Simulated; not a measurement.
# Charge state −1 of Cs_i (4-fold void) in CsBr (Pm-3m), part 2 of 2

One charge state (−1) of a self-interstitial in CsBr (Pm-3m), run in a cell of 54 host atoms with 1 Cs put in.

Plane-wave PAW DFT, PBEsol; relaxation and single points of a defect supercell at fixed charge in a uniform background.

So far: Set-up; Relaxation, PBEsol.

### Step 2. Relaxation, PBEsol (continued)

Level of this step: plane-wave PAW DFT, PBEsol; relaxation of all atoms of a defect supercell at fixed charge in a uniform background; PAW set soft_1.

Relaxation path:

```csv
step,energy less that of the first step (eV),largest force component (eV/Å)
1,0.0000,15.4752
2,-6.2850,7.6783
3,-10.4776,4.2573
4,-12.4597,2.0381
5,-13.4313,0.9138
6,-13.7871,0.1500
7,-13.8177,0.1368
8,-13.8600,0.1395
9,-13.9111,0.0547
10,-13.9244,0.0241
11,-13.9237,0.0433
12,-13.9278,0.0180
13,-13.9286,0.0662
14,-13.9304,0.0455
15,-13.9430,0.0606
16,-13.9484,0.0510
17,-13.9534,0.1244
18,-13.9523,0.2643
19,-13.9640,0.0400
20,-13.9650,0.0057
21,-13.9649,0.0104
22,-13.9652,0.0049
```

Relaxation steps 11, 18 were tried and not accepted.

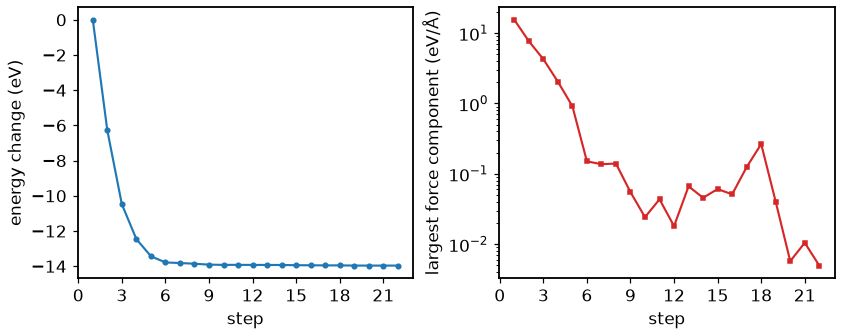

Energy and largest force along the relaxation.

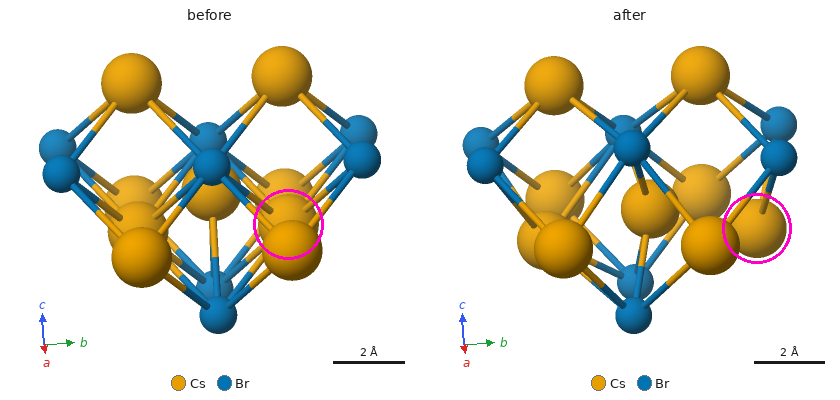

Before and after: the atoms that start within 5 Å of the centre. Cs47, which moves most, is ringed if it is among them.

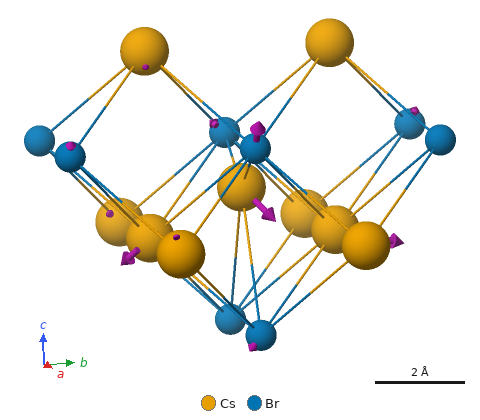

Displacements in the relaxation from the typed sites near the centre, scaled, the mean shift taken out; the longest in the cell stands for 1.53 Å.

The atoms that moved most (Å, from the sites as typed, ahead of the random displacement, the mean shift of all atoms taken out):

```csv
atom,dx,dy,dz,length
Cs47,-0.385,1.435,-0.370,1.531
Cs55,0.472,0.489,-0.561,0.881
Br42,0.546,-0.001,0.564,0.785
Cs41,-0.439,-0.410,-0.446,0.748
Br28,-0.445,0.006,-0.425,0.615
Cs53,0.254,0.443,0.285,0.585
Br34,-0.161,-0.281,-0.141,0.353
Br24,-0.195,-0.145,0.142,0.282
```

The largest force component ends at 0.0049 eV/Å, within the tolerance of 0.02 eV/Å. The energy fell by 13.97 eV, counted from the randomly displaced start.

Neighbours of Cs55 at the end:

```csv
atom,distance (Å)
Br42,3.137
Cs41,3.293
Cs47,3.302
Br24,3.360
Br40,3.363
Br22,3.682
Cs43,4.114
Cs11,4.121
```

### Step 3. Single point

The relaxed structure is kept and the sampling changed to a 2×2×2 shifted mesh. This run also reports how far each state near the gap is spread, and the spin density at the nuclei.

The sampling is now a 2×2×2 shifted mesh.

qm1_M2.point/input.yaml

```yaml
crystal:
  checkpoint: "../qm1_M2.relax.run"
  host: checkpoint
total_charge: -1
basis:
  ecutwfc: 420
  xc_grid: 2
hamiltonian:
  xc: pbesol
  pseudopotentials: { kind: paw, paw: { folder: soft_1 }, xc_functional: pbe }
kpoints:
  mp_grid: { grid: [2, 2, 2], shift: [0.5, 0.5, 0.5] }
magnetization:
  spin_polarized: true
  initial_magnetization: 2
  spin_locking: { lock_magnetization: hard }
scf:
  occupations: { method: fermi_dirac, width: 0.01 }
  max_iter: 100
output:
  forces: true
  eigenvalues: true
  charged_corrections:
    epsilon: 2.98
    static_epsilon: 12.13
    defect_position: [0.666667, 0.166667, 0.75]
  eigenstates: { localisation: true }
  populations: true
  efg: {}
checkpoint:
  read: "../qm1_M2.relax.run"
  write: "../qm1_M2.point.run"
  compress: false
  write_wavefunctions: false
  write_every: 100000
```

On the command line:

```console
$ dft run input.yaml --threads 4 --pin off --max-ram 15073MiB --backend cpu --events-out ev --progress --plain --runs-dir out
```

Numbers of over 12 decimals in the logs are rounded to 6 here.

What it wrote:

```text
[...]
crystal.checkpoint: the structure is that of <dir>, a `relax` run, at its step 22: its result, under pbesol at a charge of -1 e; 55 atoms read, 0 with a starting moment; crystal.structure_sha256 for this input is
Cs: output.efg is read without spin–orbit coupling, which moves field gradients at and beside such atoms by some per cent and up to a factor of two; PAW files take it under magnetization.noncollinear and magnetization.spin_orbit
[...]
Crystal: 55 atoms, lattice volume = 2061.928 Å³
Basis set: ecut = 420 eV, 40339 PW (Γ), exchange–correlation on 180×180×180 points (8 copies of the dense FFT grid, shifted against one another)
Bands: 277, of which v1, the nominal top of the filled ones, is band 221 counted from 1 (220 counted from 0)
Symmetry: 1 space group operations
[...]
k-points: 4 of 8 (time reversal used)
[...]
Stability of the state it starts from, as read at its close in the collinear treatment: not read negative (Ritz values of 1 − χ₀K, real part plus size of imaginary part, from 1.1 to 1.6, by its mixing steps under no symmetry); [...]
Starting moments: Σ|m| = 2 μB on 55 of 55 sites; this step starts from the density that it was given
[...]
iter 1 solved again at ethr=4.03e-7 eV; its pass at ethr=3.10e-3 eV (dr2=1.78e-3 eV) is discarded
[...]
SCF iter   7: F=-230375.418830 eV  HF=-230375.418830 eV  |F-HF|=4.98e-9  |Δ(HF+E_count)|=   1.19e-8  Δρ=1.89e-7 (↑1.89e-7 ↓1.38e-7)  dr2=8.36e-9  dr2_m=1.48e-10  M=2.000 μB ∫|m|=2.055 μB  ethr=1.06e-11  ⟨swp⟩=3.5  Hψ=5352  notcnv=0
SCF 1 converged in 7 iterations: F = -230375.418830 eV  dr2 = 8.36e-9
[...]
SCF converged after 7 iterations
[...]
Magnetization: 2.0000 μB (222.0000 up, 220.0000 down)
Absolute magnetization: 2.0532 μB (∫|ρ↑−ρ↓|, with the PAW one-centre terms)
[...]
Per-site moments (μB) at R_I (Å): [(0.00285768, 1.367374), (0.00176364, 1.450837), (0.00408358, 1.428951), [... 52 left out ...]
Free energy (F): -230375.418830 eV
[...]
Internal energy: -230375.418828 eV  (E = F + TS)
E sigma→0 (E₀):  -230375.418829 eV
Entropy (-TS):   -0.000002 eV (-0.000 meV/atom)
Fermi energy:    8.330271 (↑ 8.354140, ↓ 6.031410) eV
[...]
--- Forces (eV/Å), atoms counted from 1 ---
  atom   1  Cs     0.00237006    -0.00671471     0.00289607
  atom   2  Br    -0.00041085     0.00347019    -0.00045205
  [... 2 atoms left out ...]
  atom   5  Cs    -0.00056396    -0.00070630     0.00240750
  [... 16 atoms left out ...]
  atom  22  Br     0.00164497     0.01400115     0.00179429
  [... 1 atom left out ...]
  atom  24  Br    -0.00666681    -0.00073503     0.00052415
  [... 12 atoms left out ...]
  atom  37  Cs     0.00280039    -0.00023165    -0.00063616
  [... 2 atoms left out ...]
  atom  40  Br     0.00014340    -0.00012636    -0.00607663
  atom  41  Cs    -0.00923916    -0.00787936    -0.00888067
  atom  42  Br    -0.00699905     0.00235607    -0.00661965
  atom  43  Cs     0.00247050    -0.00289530    -0.00532035
  [... 3 atoms left out ...]
  atom  47  Cs    -0.00903650    -0.01195246    -0.00959075
  [... 7 atoms left out ...]
  atom  55  Cs     0.01923411     0.01281034     0.01818961
  max |Σ_I F_I| component: 2.82e-5 eV/Å
--- PAW observables at the nuclei: V_zz in 10²¹ V/m², potentials from the cell's mean, atoms counted from 1 ---
  [... 8 lines on atoms farther from the defect left out ...]
  atom   5  Cs V_zz =    +2.053586   η = 0.7107   by run symmetry: allowed
            electrostatic potential = -9375.206085 V   contact ρ = 2042339.753366 e/Å³   contact ρ_s (e/Å³): all electrons +2.370149, valence +2.334694
  [... 32 lines on atoms farther from the defect left out ...]
  atom  22  Br V_zz =    +1.170868   η = 0.0086   by run symmetry: allowed
[...]
atom  24  Br V_zz =    +2.202056   η = 0.8814   by run symmetry: allowed
[...]
atom  37  Cs V_zz =    +2.109721   η = 0.6755   by run symmetry: allowed
[...]
atom  40  Br V_zz =    +2.199126   η = 0.9161   by run symmetry: allowed
[...]
atom  41  Cs V_zz =    -3.648300   η = 0.8370   by run symmetry: allowed
[...]
atom  42  Br V_zz =    -4.618373   η = 0.2210   by run symmetry: allowed
[...]
atom  43  Cs V_zz =    +2.273078   η = 0.4558   by run symmetry: allowed
[...]
atom  47  Cs V_zz =   +13.664138   η = 0.0554   by run symmetry: allowed
[...]
atom  55  Cs V_zz =   +12.833561   η = 0.0456   by run symmetry: allowed
[...]
--- Charged-cell corrections in eV (Makov–Payne, q = -1.000 e, ε = 2.980 of the electrons, 12.130 with the ions) ---
[...]
E_corr1          = +0.538583  (monopole, q²α_M/2εL)
  F Makov-Payne    = n/a  (the rows are of the electrons' constant alone; dft place-levels tells what screens the charge)
[...]
--- Band table (eV; the first three rows and the last of 8) ---
[...]
[... further k-points left out ...]
--- Löwdin populations: 55 sites ---
  site symbol       q [e]    m [muB]
     0     Cs      8.2572     0.0081
     1     Br      7.6695     0.0019
  [... 2 atoms left out ...]
     4     Cs      8.2855     0.0508
  [... 16 atoms left out ...]
    21     Br      7.6632     0.0056
  [... 1 atom left out ...]
    23     Br      7.6636     0.0071
  [... 12 atoms left out ...]
    36     Cs      8.2865     0.0523
  [... 2 atoms left out ...]
    39     Br      7.6635     0.0070
    40     Cs      8.2801     0.0866
    41     Br      7.6717     0.0072
    42     Cs      8.2553     0.0206
  [... 3 atoms left out ...]
    46     Cs      8.2338     0.0535
  [... 7 atoms left out ...]
    54     Cs      8.2517     0.0825
  spilling = 0.008504 (of n_electrons = 442.000000)
```

Run time: 6 min. Hardware: 4 threads of Arm Neoverse V2, shared host; peak memory 10 GiB; 24 min of CPU time.

The column dr2 measures how far the density is from self-consistency, as an energy; F and HF (Harris–Foulkes) agree once it is small.

Under PBEsol at a 2×2×2 shifted mesh the largest force component on this structure is 0.02 eV/Å.

From eigenstates.tsv, first k-point; energies on the run's zero. The participation number counts the atoms that a state is spread over, of 55; bands count from 0.

```csv
spin,band,energy (eV),occupation,participation,largest share on,share
down,214,3.369,1.00,21.7,Br24,0.07
down,215,3.386,1.00,20.0,Br6,0.09
down,216,3.465,1.00,8.0,Br28,0.25
down,217,3.518,1.00,6.7,Br10,0.22
down,218,3.548,1.00,5.9,Br42,0.30
down,219,3.645,1.00,5.9,Br6,0.23
down,220,8.416,0.00,50.0,Cs41,0.04
down,221,8.540,0.00,47.5,Cs21,0.04
down,222,8.543,0.00,42.6,Cs53,0.05
down,223,8.711,0.00,32.0,Cs47,0.09
down,224,8.827,0.00,32.1,Cs41,0.09
up,216,3.455,1.00,8.4,Br28,0.24
up,217,3.509,1.00,6.7,Br10,0.22
up,218,3.537,1.00,6.1,Br42,0.29
up,219,3.637,1.00,5.9,Br6,0.23
up,220,8.152,1.00,22.0,Cs41,0.12
up,221,8.222,1.00,11.5,Cs55,0.19
up,222,8.463,0.00,38.1,Cs55,0.06
up,223,8.524,0.00,44.8,Cs47,0.04
up,224,8.621,0.00,35.0,Cs41,0.08
up,225,8.717,0.00,28.7,Cs53,0.10
up,226,8.731,0.00,34.5,Cs53,0.06
```

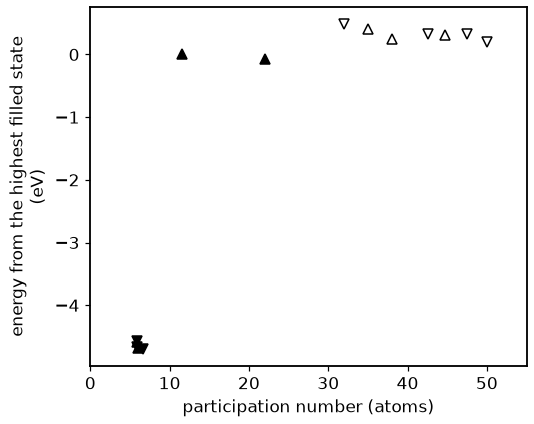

States next to the filling edge at the first k-point: energy against spread. Filled marks are occupied, open marks empty; triangles up and down are the spins.

Under PBEsol at the first k-point of a 2×2×2 shifted mesh, the highest filled state is spin up, spread over 12 of 55 atoms, and the lowest empty one, 0.19 eV above it, is spin down, spread over 50 of 55 atoms.

Löwdin populations of the atoms near the centre, and their excess over far atoms of the same element, which can also hold differences between inequivalent host sites (the log counts sites from 0):

```csv
atom,distance from the centre (Å),electrons,excess
Cs55,0.88,8.252,-0.006
Br24,2.61,7.664,-0.005
Cs41,2.97,8.280,0.023
Br42,3.12,7.672,0.003
Cs37,3.77,8.287,0.029
Br22,3.79,7.663,-0.006
Cs43,3.83,8.255,-0.002
Cs47,3.86,8.234,-0.024
```

The largest moments in the atoms' spheres: Cs55 0.08, Cs47 0.07, Cs41 0.05, Cs53 0.03, Cs37 0.02, Cs5 0.02 μB.

Isotropic hyperfine couplings from the contact spin densities (Fermi contact term with core polarisation, no dipolar part), the largest:

```csv
atom,isotope,distance from the centre (Å),contact spin density (e/Å³),A (MHz)
Cs41,133Cs,2.97,4.49,196.6
Cs47,133Cs,3.86,4.39,192.2
Cs55,133Cs,0.88,4.21,184.0
Br54,79Br,4.99,1.47,122.5
Cs37,133Cs,3.77,2.43,106.4
Cs5,133Cs,4.77,2.37,103.7
Cs53,133Cs,5.97,2.24,98.2
Br34,79Br,6.05,0.973,81.0
Cs39,133Cs,5.86,1.53,66.9
Br24,79Br,2.61,0.798,66.4
```

### Step 4. Results

```yaml
charge: −1
total_moment: 2.00 μB, locked in the input
energy_gained_in_the_first_finished_relaxation_of_this_state_as_set_up: 13.97 eV, from the start as set up
largest_displacement_from_the_places_given_at_the_start: 1.53 Å
neighbours_of_cs55: Br 3.14, Cs 3.29, Cs 3.30, Br 3.36, Br 3.36, Br 3.68 Å
highest_filled_state_at_the_first_k_point: spin up, spread over 12 of 55 atoms
lowest_empty_state_at_the_first_k_point: 0.19 eV above it, spin down, spread over 50 of 55 atoms
```

**Reading.** At charge −1 the cell relaxes by 13.97 eV from its start (a figure that depends in part on that start) in its first finished relaxation; after the last one (PBEsol) atoms stand up to 1.53 Å from the places given at the start; at the first k-point the highest filled state is spread over 12 of 55 atoms and the lowest empty one lies 0.19 eV above it. The energy fell by 13.965 eV from the randomly displaced start; against the sites as typed, Cs47 ends farthest off, by 1.53 Å, once the mean shift is taken out. Cs55 ends 0.88 Å from where it was put, so the defect's name tells the start alone. Under PBEsol the spin or a carrier reads as spread out; as far as it is, those hyperfine couplings shrink as the cell grows and aren't those of a centre alone. What this leaves open: PBEsol makes the gap too small and tends to spread out bound carriers; spin–orbit coupling, which can matter with heavy atoms, is left out.

[Logs are printed without paths, hosts, clocks, repeated set-up lines and the standing remarks that a program may print on its own settings, such as how far it seeks lower states.]

[Hosts, paths, dates, database ids (printed as entryN), source tags and the programs' standing remarks are cut or masked in the printed files.]

[A defect's name tells the site on which it was built; relaxed atoms can leave that site.]

[For some hosts the program warned that the k-mesh of the response run may be too coarse for force constants and the static dielectric constant; such warnings are not shown here.]
